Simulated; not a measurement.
# TlBr: a two-dimensional strain map, part 2 of 2

Aim: for TlBr, map the energy over biaxial and axial strain.

DFT LDA, scalar-relativistic, plane waves, PAW. Earlier steps stand in the parts before.

### 17 At p = -0.015, q = 0.030

The COD entry's cell or inner coordinates are ideal or old and differ from later refinements, so a difference from it is no clean test against experiment.

input.yaml reads:

```yaml
crystal:
  lattice:
    - [3.91045, 0.0, 0.0]
    - [0.0, 3.91045, 0.0]
    - [0.0, 0.0, 4.0891]
  atoms:
    - { symbol: Tl, position: [0.0, 0.0, 0.0] }
    - { symbol: Br, position: [0.5, 0.5, 0.5] }
basis:
  ecutwfc: 420
kpoints:
  mp_grid: { grid: [8, 8, 8] }
hamiltonian:
  xc: lda
scf:
  occupations: { method: gaussian, width: 0.05 }
output:
  forces: true
  stress: true
  eigenvalues: true
```

The program printed, shortened:

```text
[...]
SCF converged after 6 iterations
Free energy (F): -13841.867198 eV
[...]
E sigma→0 (E₀):  -13841.867198 eV
Fermi energy:    5.715539 eV
[...]
--- Forces (eV/Å), atoms counted from 1 ---
  atom   1  Tl     0.00000000     0.00000000     0.00000000
  atom   2  Br    -0.00000000     0.00000000     0.00000000
[...]
--- Stress (GPa, compression-positive) ---
       -2.242433       0.000000       0.000000
        0.000000      -2.242433       0.000000
        0.000000       0.000000      -3.306028
  P = ⅓ Tr σ = -2.5970 GPa (-25.970 kbar)
--- Band table (eV; the first three rows and the last of 75) ---
  k-point 0: bands = ["-8.9062", "-5.1715", "-5.1264", "-4.9632", "-4.9622", "-4.9622", "0.0783", "3.3593", "3.7095", "3.7095", "11.6123", "11.7689", "11.9439", "12.1486"]
[...]
```

Run time: 3.2 s. Hardware: 1 thread of an Arm CPU, shared host; peak memory 0.33 GiB.

### 18 Point p = 0.000, q = -0.015

Changes to input.yaml since step 17:

```diff
@@ -2,5 +2,5 @@
   lattice:
-    - [3.91045, 0.0, 0.0]
-    - [0.0, 3.91045, 0.0]
-    - [0.0, 0.0, 4.0891]
+    - [3.97, 0.0, 0.0]
+    - [0.0, 3.97, 0.0]
+    - [0.0, 0.0, 3.91045]
   atoms:
```

The program printed, shortened:

```text
[...]
SCF converged after 6 iterations
Free energy (F): -13841.886363 eV
[...]
E sigma→0 (E₀):  -13841.886363 eV
Fermi energy:    5.885508 eV
[...]
--- Forces (eV/Å), atoms counted from 1 ---
  atom   1  Tl     0.00000000    -0.00000000    -0.00000000
  atom   2  Br    -0.00000000     0.00000000     0.00000000
[...]
--- Stress (GPa, compression-positive) ---
       -2.420536       0.000000       0.000000
        0.000000      -2.420536      -0.000000
        0.000000      -0.000000      -2.053229
  P = ⅓ Tr σ = -2.2981 GPa (-22.981 kbar)
--- Band table (eV; the first three rows and the last of 75) ---
  k-point 0: bands = ["-8.7977", "-4.9827", "-4.9660", "-4.7829", "-4.7826", "-4.7826", "0.2559", "3.6794", "3.6794", "3.8026", "11.8655", "11.9871", "12.2229", "12.2229"]
[...]
```

Wall time 3.1 s (1 thread of an Arm CPU, shared host); peak memory 0.33 GiB.

### 19 Point p = 0.000, q = 0.015

Changes to input.yaml since step 18:

```diff
@@ -4,3 +4,3 @@
     - [0.0, 3.97, 0.0]
-    - [0.0, 0.0, 3.91045]
+    - [0.0, 0.0, 4.02955]
   atoms:
```

The program printed, shortened:

```text
[...]
SCF converged after 6 iterations
Free energy (F): -13841.855960 eV
[...]
E sigma→0 (E₀):  -13841.855960 eV
Fermi energy:    5.534670 eV
[...]
--- Forces (eV/Å), atoms counted from 1 ---
  atom   1  Tl     0.00000000     0.00000000     0.00000000
  atom   2  Br    -0.00000000    -0.00000000     0.00000000
[...]
--- Stress (GPa, compression-positive) ---
       -2.758214       0.000000       0.000000
        0.000000      -2.758214       0.000000
        0.000000       0.000000      -3.110286
  P = ⅓ Tr σ = -2.8756 GPa (-28.756 kbar)
--- Band table (eV; the first three rows and the last of 75) ---
  k-point 0: bands = ["-9.0279", "-5.3263", "-5.3112", "-5.1435", "-5.1432", "-5.1432", "-0.0784", "3.3661", "3.4813", "3.4813", "11.5384", "11.6524", "11.6716", "11.8034"]
[...]
```

Wall time 3.1 s (1 thread of an Arm CPU, shared host); peak memory 0.33 GiB.

### 20 At p = 0.015, q = -0.030

Changes to input.yaml since step 19:

```diff
@@ -2,5 +2,5 @@
   lattice:
-    - [3.97, 0.0, 0.0]
-    - [0.0, 3.97, 0.0]
-    - [0.0, 0.0, 4.02955]
+    - [4.02955, 0.0, 0.0]
+    - [0.0, 4.02955, 0.0]
+    - [0.0, 0.0, 3.8509]
   atoms:
```

The program printed, shortened:

```text
Warning: RAYON_NUM_THREADS=1 ignored (pool sized by the plan → 1); use --threads N
[...]
[... 4 set-up lines as earlier in the session ...]
[...]
Crystal: 2 atoms, lattice volume = 62.528 Å³
Basis set: ecut = 420 eV, 1229 PW (Γ)
Bands: 14, of which v1, the nominal top of the filled ones, is band 10 counted from 1 (9 counted from 0)
[... 1 set-up line as earlier in the session ...]
Space group: P4/mmm (ITA 123), of the structure as read, at distance tolerance 4.0e-5 Å
k-points: 75 of 512
[...]
SCF iter   1: F=—  HF=-13841.873237 eV  |F-HF|=—  |Δ(HF+E_count)|=         —  Δρ=4.44e-3  dr2=1.28e-2  ethr=1.77e-3  ⟨swp⟩=6.3  Hψ=6094  notcnv=0
[...]
SCF iter   6: F=-13841.866897 eV  HF=-13841.866897 eV  |F-HF|=3.62e-10  |Δ(HF+E_count)|=   1.17e-8  Δρ=1.69e-6  dr2=9.36e-10  ethr=5.00e-10  ⟨swp⟩=5.8  Hψ=4937  notcnv=0
[...]
SCF converged after 6 iterations
Free energy (F): -13841.866897 eV
[...]
E sigma→0 (E₀):  -13841.866897 eV
Fermi energy:    5.653314 eV
[...]
--- Forces (eV/Å), atoms counted from 1 ---
  atom   1  Tl     0.00000000    -0.00000000     0.00000000
  atom   2  Br     0.00000000     0.00000000     0.00000000
[...]
--- Stress (GPa, compression-positive) ---
       -2.964717       0.000000       0.000000
        0.000000      -2.964717       0.000000
        0.000000       0.000000      -1.850953
  P = ⅓ Tr σ = -2.5935 GPa (-25.935 kbar)
--- Band table (eV; the first three rows and the last of 75) ---
  k-point 0: bands = ["-8.9063", "-5.1746", "-5.1237", "-4.9630", "-4.9620", "-4.9620", "0.0782", "3.4709", "3.4709", "3.8372", "11.5906", "11.8704", "11.8704", "11.9661"]
[...]
```

It took 3 s on 1 thread of an Arm CPU, shared host; peak memory 0.33 GiB.

### 21 Point p = 0.015, q = 0.000

Changes to input.yaml since step 20:

```diff
@@ -4,3 +4,3 @@
     - [0.0, 4.02955, 0.0]
-    - [0.0, 0.0, 3.8509]
+    - [0.0, 0.0, 3.97]
   atoms:
```

The program printed, shortened:

```text
[...]
SCF converged after 6 iterations
Free energy (F): -13841.838108 eV
[...]
E sigma→0 (E₀):  -13841.838108 eV
Fermi energy:    5.335607 eV
[...]
--- Forces (eV/Å), atoms counted from 1 ---
  atom   1  Tl     0.00000000     0.00000000     0.00000000
  atom   2  Br    -0.00000000    -0.00000000     0.00000000
[...]
--- Stress (GPa, compression-positive) ---
       -3.241577       0.000000       0.000000
        0.000000      -3.241577       0.000000
        0.000000       0.000000      -2.889920
  P = ⅓ Tr σ = -3.1244 GPa (-31.244 kbar)
--- Band table (eV; the first three rows and the last of 75) ---
  k-point 0: bands = ["-9.1399", "-5.4949", "-5.4796", "-5.3195", "-5.3195", "-5.3192", "-0.2401", "3.2707", "3.2707", "3.3847", "11.3763", "11.4654", "11.4654", "11.4934"]
[...]
```

Run time: 3.1 s. Hardware: 1 thread of an Arm CPU, shared host; peak memory 0.33 GiB.

### 22 Point p = 0.015, q = 0.030

Changes to input.yaml since step 21:

```diff
@@ -4,3 +4,3 @@
     - [0.0, 4.02955, 0.0]
-    - [0.0, 0.0, 3.97]
+    - [0.0, 0.0, 4.0891]
   atoms:
```

The program printed, shortened:

```text
[...]
SCF converged after 7 iterations
Free energy (F): -13841.797739 eV
[...]
E sigma→0 (E₀):  -13841.797739 eV
Fermi energy:    5.009777 eV
[...]
--- Forces (eV/Å), atoms counted from 1 ---
  atom   1  Tl     0.00000000     0.00000000     0.00000000
  atom   2  Br    -0.00000000     0.00000000     0.00000000
[...]
--- Stress (GPa, compression-positive) ---
       -3.439111       0.000000       0.000000
        0.000000      -3.439111       0.000000
        0.000000       0.000000      -3.777461
  P = ⅓ Tr σ = -3.5519 GPa (-35.519 kbar)
--- Band table (eV; the first three rows and the last of 75) ---
  k-point 0: bands = ["-9.3580", "-5.8235", "-5.8097", "-5.6634", "-5.6626", "-5.6626", "-0.5530", "2.9780", "3.0847", "3.0847", "10.9462", "11.0679", "11.0709", "11.0709"]
[...]
```

It took 3.3 s on 1 thread of an Arm CPU, shared host; peak memory 0.33 GiB.

### 23 p = 0.030, q = -0.015

Changes to input.yaml since step 22:

```diff
@@ -2,5 +2,5 @@
   lattice:
-    - [4.02955, 0.0, 0.0]
-    - [0.0, 4.02955, 0.0]
-    - [0.0, 0.0, 4.0891]
+    - [4.0891, 0.0, 0.0]
+    - [0.0, 4.0891, 0.0]
+    - [0.0, 0.0, 3.91045]
   atoms:
```

The program printed, shortened:

```text
Warning: RAYON_NUM_THREADS=1 ignored (pool sized by the plan → 1); use --threads N
[...]
[... 4 set-up lines as earlier in the session ...]
[...]
Crystal: 2 atoms, lattice volume = 65.386 Å³
Basis set: ecut = 420 eV, 1293 PW (Γ)
Bands: 14, of which v1, the nominal top of the filled ones, is band 10 counted from 1 (9 counted from 0)
[... 2 set-up lines as earlier in the session ...]
k-points: 75 of 512
[...]
SCF iter   1: F=—  HF=-13841.820266 eV  |F-HF|=—  |Δ(HF+E_count)|=         —  Δρ=4.26e-3  dr2=1.21e-2  ethr=1.77e-3  ⟨swp⟩=6.3  Hψ=6073  notcnv=0
[...]
SCF iter   7: F=-13841.813770 eV  HF=-13841.813770 eV  |F-HF|=2.43e-9  |Δ(HF+E_count)|=   5.54e-8  Δρ=2.04e-6  dr2=4.30e-9  ethr=5.00e-10  ⟨swp⟩=4.6  Hψ=3959  notcnv=0
[...]
SCF converged after 7 iterations
Free energy (F): -13841.813770 eV
[...]
E sigma→0 (E₀):  -13841.813770 eV
Fermi energy:    5.119171 eV
[...]
--- Forces (eV/Å), atoms counted from 1 ---
  atom   1  Tl    -0.00000000     0.00000000     0.00000000
  atom   2  Br     0.00000000     0.00000000     0.00000000
[...]
--- Stress (GPa, compression-positive) ---
       -3.697705       0.000000       0.000000
        0.000000      -3.697705       0.000000
        0.000000       0.000000      -2.638433
  P = ⅓ Tr σ = -3.3446 GPa (-33.446 kbar)
--- Band table (eV; the first three rows and the last of 75) ---
  k-point 0: bands = ["-9.2427", "-5.6776", "-5.6311", "-5.4910", "-5.4910", "-5.4902", "-0.4064", "3.0766", "3.0766", "3.4153", "11.1149", "11.1335", "11.1335", "11.4753"]
[...]
```

It took 3.3 s on 1 thread of an Arm CPU, shared host; peak memory 0.33 GiB.

### 24 At p = 0.030, q = 0.015

Changes to input.yaml since step 23:

```diff
@@ -4,3 +4,3 @@
     - [0.0, 4.0891, 0.0]
-    - [0.0, 0.0, 3.91045]
+    - [0.0, 0.0, 4.02955]
   atoms:
```

The program printed, shortened:

```text
[...]
SCF converged after 7 iterations
Free energy (F): -13841.775417 eV
[...]
E sigma→0 (E₀):  -13841.775417 eV
Fermi energy:    4.824474 eV
[...]
--- Forces (eV/Å), atoms counted from 1 ---
  atom   1  Tl    -0.00000000     0.00000000     0.00000000
  atom   2  Br    -0.00000000     0.00000000     0.00000000
[...]
--- Stress (GPa, compression-positive) ---
       -3.845710       0.000000       0.000000
        0.000000      -3.845710       0.000000
        0.000000       0.000000      -3.509329
  P = ⅓ Tr σ = -3.7336 GPa (-37.336 kbar)
--- Band table (eV; the first three rows and the last of 75) ---
  k-point 0: bands = ["-9.4642", "-5.9847", "-5.9707", "-5.8308", "-5.8308", "-5.8300", "-0.7045", "2.8884", "2.8884", "2.9939", "10.7524", "10.7524", "10.8820", "10.9151"]
[...]
```

Run time: 3.2 s. Hardware: 1 thread of an Arm CPU, shared host; peak memory 0.33 GiB.

### 25 At p = -0.015, q = -0.015

Changes to input.yaml since step 24:

```diff
@@ -2,5 +2,5 @@
   lattice:
-    - [4.0891, 0.0, 0.0]
-    - [0.0, 4.0891, 0.0]
-    - [0.0, 0.0, 4.02955]
+    - [3.91045, 0.0, 0.0]
+    - [0.0, 3.91045, 0.0]
+    - [0.0, 0.0, 3.91045]
   atoms:
```

The program printed, shortened:

```text
[...]
SCF converged after 6 iterations
Free energy (F): -13841.909541 eV
[...]
E sigma→0 (E₀):  -13841.909541 eV
Fermi energy:    6.297411 eV
[...]
--- Forces (eV/Å), atoms counted from 1 ---
  atom   1  Tl    -0.00000000     0.00000000     0.00000000
  atom   2  Br    -0.00000000    -0.00000000    -0.00000000
[...]
--- Stress (GPa, compression-positive) ---
       -1.602153       0.000000       0.000000
        0.000000      -1.602153       0.000000
        0.000000       0.000000      -1.602153
  P = ⅓ Tr σ = -1.6022 GPa (-16.022 kbar)
--- Band table (eV; the first three rows and the last of 35) ---
  k-point 0: bands = ["-8.5604", "-4.6194", "-4.6194", "-4.4103", "-4.4103", "-4.4103", "0.6069", "4.0089", "4.0089", "4.0089", "12.2680", "12.2680", "12.8034", "12.8034"]
[...]
```

Run time: 1.5 s. Hardware: 1 thread of an Arm CPU, shared host; peak memory 0.3 GiB.

### 26 At p = -0.015, q = 0.015

Changes to input.yaml since step 25:

```diff
@@ -4,3 +4,3 @@
     - [0.0, 3.91045, 0.0]
-    - [0.0, 0.0, 3.91045]
+    - [0.0, 0.0, 4.02955]
   atoms:
```

The program printed, shortened:

```text
[...]
SCF converged after 6 iterations
Free energy (F): -13841.884501 eV
[...]
E sigma→0 (E₀):  -13841.884501 eV
Fermi energy:    5.905618 eV
[...]
--- Forces (eV/Å), atoms counted from 1 ---
  atom   1  Tl     0.00000000     0.00000000     0.00000000
  atom   2  Br    -0.00000000     0.00000000     0.00000000
[...]
--- Stress (GPa, compression-positive) ---
       -2.056801       0.000000       0.000000
        0.000000      -2.056801       0.000000
        0.000000       0.000000      -2.775743
  P = ⅓ Tr σ = -2.2964 GPa (-22.964 kbar)
--- Band table (eV; the first three rows and the last of 75) ---
  k-point 0: bands = ["-8.7947", "-4.9905", "-4.9590", "-4.7819", "-4.7818", "-4.7818", "0.2526", "3.5646", "3.8057", "3.8057", "11.8193", "12.0477", "12.0980", "12.3633"]
[...]
```

Run time: 3 s. Hardware: 1 thread of an Arm CPU, shared host; peak memory 0.33 GiB.

### 27 Point p = 0.015, q = -0.015

Changes to input.yaml since step 26:

```diff
@@ -2,5 +2,5 @@
   lattice:
-    - [3.91045, 0.0, 0.0]
-    - [0.0, 3.91045, 0.0]
-    - [0.0, 0.0, 4.02955]
+    - [4.02955, 0.0, 0.0]
+    - [0.0, 4.02955, 0.0]
+    - [0.0, 0.0, 3.91045]
   atoms:
```

The program printed, shortened:

```text
[...]
SCF converged after 6 iterations
Free energy (F): -13841.854071 eV
[...]
E sigma→0 (E₀):  -13841.854071 eV
Fermi energy:    5.492864 eV
[...]
--- Forces (eV/Å), atoms counted from 1 ---
  atom   1  Tl     0.00000000     0.00000000     0.00000000
  atom   2  Br     0.00000000     0.00000000     0.00000000
[...]
--- Stress (GPa, compression-positive) ---
       -3.113584       0.000000       0.000000
        0.000000      -3.113584       0.000000
        0.000000       0.000000      -2.392614
  P = ⅓ Tr σ = -2.8733 GPa (-28.733 kbar)
--- Band table (eV; the first three rows and the last of 75) ---
  k-point 0: bands = ["-9.0252", "-5.3353", "-5.3031", "-5.1426", "-5.1426", "-5.1425", "-0.0816", "3.3690", "3.3690", "3.6048", "11.4814", "11.6667", "11.6667", "11.7234"]
[...]
```

Run time: 3 s. Hardware: 1 thread of an Arm CPU, shared host; peak memory 0.33 GiB.

### 28 At p = 0.015, q = 0.015

Changes to input.yaml since step 27:

```diff
@@ -4,3 +4,3 @@
     - [0.0, 4.02955, 0.0]
-    - [0.0, 0.0, 3.91045]
+    - [0.0, 0.0, 4.02955]
   atoms:
```

The program printed, shortened:

```text
[...]
SCF converged after 6 iterations
Free energy (F): -13841.819265 eV
[...]
E sigma→0 (E₀):  -13841.819265 eV
Fermi energy:    5.180959 eV
[...]
--- Forces (eV/Å), atoms counted from 1 ---
  atom   1  Tl     0.00000000    -0.00000000     0.00000000
  atom   2  Br    -0.00000000     0.00000000    -0.00000000
[...]
--- Stress (GPa, compression-positive) ---
       -3.349680       0.000000       0.000000
       -0.000000      -3.349680      -0.000000
        0.000000       0.000000      -3.349680
  P = ⅓ Tr σ = -3.3497 GPa (-33.497 kbar)
--- Band table (eV; the first three rows and the last of 35) ---
  k-point 0: bands = ["-9.2509", "-5.6530", "-5.6530", "-5.4927", "-5.4927", "-5.4927", "-0.3972", "3.1760", "3.1760", "3.1760", "11.2668", "11.2668", "11.2668", "11.2751"]
[...]
```

Run time: 1.6 s. Hardware: 1 thread of an Arm CPU, shared host; peak memory 0.3 GiB.

### 29 All points together

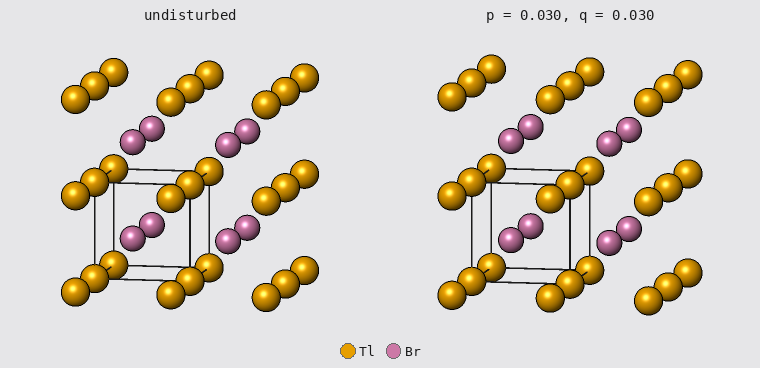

The undisturbed cell and the costliest point of the scan, at one scale, with neighbouring cells.

Energy above the undisturbed cell in meV/atom; points alike by symmetry are filled in, and a dash was not computed:

```csv
p \ q,-0.030,-0.015,0.000,0.015,0.030
-0.030,-26.6,-24.8,-21.1,-15.5,-8.3
-0.015,-22.1,-18.4,-13.0,-5.9,2.8
0.000,-12.0,-6.8,0.0,8.4,18.2
0.015,2.9,9.3,17.3,26.7,37.5
0.030,22.0,29.5,38.4,48.6,60.2
```

Pressure in GPa:

```
 p \ q  -0.030  -0.015  0.000  0.015  0.030
-0.030    -0.3    -0.8   -1.2   -1.6   -2.0
-0.015    -1.2    -1.6   -2.0   -2.3   -2.6
 0.000    -2.0    -2.3   -2.6   -2.9   -3.1
 0.015    -2.6    -2.9   -3.1   -3.3   -3.6
 0.030    -3.1    -3.3   -3.6   -3.7   -3.9
```

Gap on the mesh in eV:

```
 p \ q  -0.030  -0.015  0.000  0.015  0.030
-0.030    1.39    1.37   1.35   1.33   1.31
-0.015    1.41    1.53   1.51   1.49   1.47
 0.000    1.42    1.54   1.65   1.63   1.61
 0.015    1.44    1.55   1.66   1.76   1.74
 0.030    1.46    1.56   1.66   1.76   1.86
```

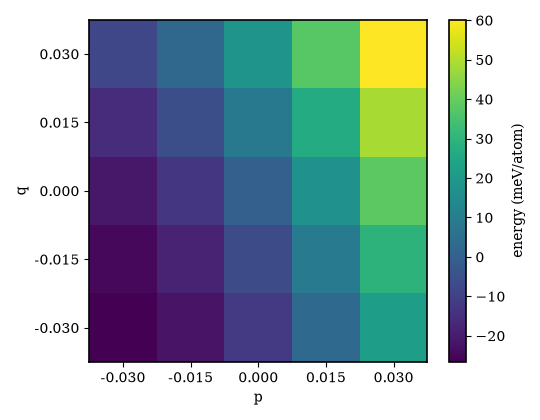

The energy map; blank cells were not computed.

### 30 Outcome

What follows sums up all 2 parts.

| quantity | value |
| --- | --- |
| highest point | 60.2 meV/atom at (p, q) = (0.030, 0.030) |
| lowest point away from the origin | -26.6 meV/atom at (-0.030, -0.030) |

In words: Of the points run, the lowest is (-0.030, -0.030), 26.6 meV/atom below the undisturbed cell, which was taken as given and not relaxed at this level. At |p| = |q| = 0.030, points where p and q have the same sign cost 16.8 meV/atom on average, those of opposite sign 6.9: stretching in the plane is cheaper with a contraction along z. The gap on the mesh runs from 1.31 to 1.86 eV over the map. Spin-orbit coupling is left out, which matters for the bands of Tl.

Hardware for the timed runs behind this: one thread of Arm Neoverse N1 (where recorded). Some machines were shared, and the program was a development build.
